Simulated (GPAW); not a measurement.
# X-ray absorption near the Ti K edge of TiPd

TiPd (space group Pm3̄m, No. 221), with a = 3.180 Å. The absorbing Ti atom has eight Pd at 2.75 Å and six Ti at 3.18 Å as nearest neighbours. GPAW gave the spectrum, with LDA and dipole transitions into the empty bands. One of the 18 atoms of the repeated cell carries a core hole, and the excited electron sits in the lowest empty state. Each line is drawn as a Gaussian of 0.94 eV full width that widens to 3.5 eV at 25 eV.

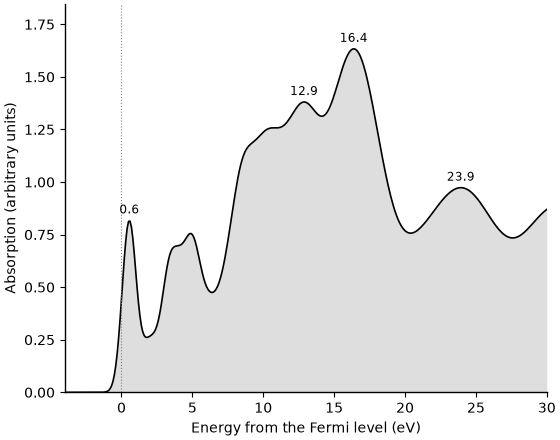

The strongest maximum lies 16.4 eV above the Fermi level, with others at 0.6 eV, 4.9 eV, 12.9 eV and 23.9 eV (50 %, 46 %, 85 % and 60 % of its height). Quadrupole transitions into the 3d states, which add to the pre-edge, are left out. The holes repeat every 7.1 Å, close enough that they may still act on each other.

Unless a measurement is named, the values are calculated.

What the underlying runs cost (GPAW, LDA, TiPd, cutoff 430 eV), all on 4 MPI ranks of Arm Neoverse V1, shared host:

| run | atoms | k-mesh | spectrum's k-mesh | empty bands | core hole | wall time |
| --- | --- | --- | --- | --- | --- | --- |
| SCF | 2 | 8×8×8 | – | – | – | 6.1 s |
| core-level spectrum | 18 | 4×4×4 | 4×4×4 | 265 | XCH | 31 min |
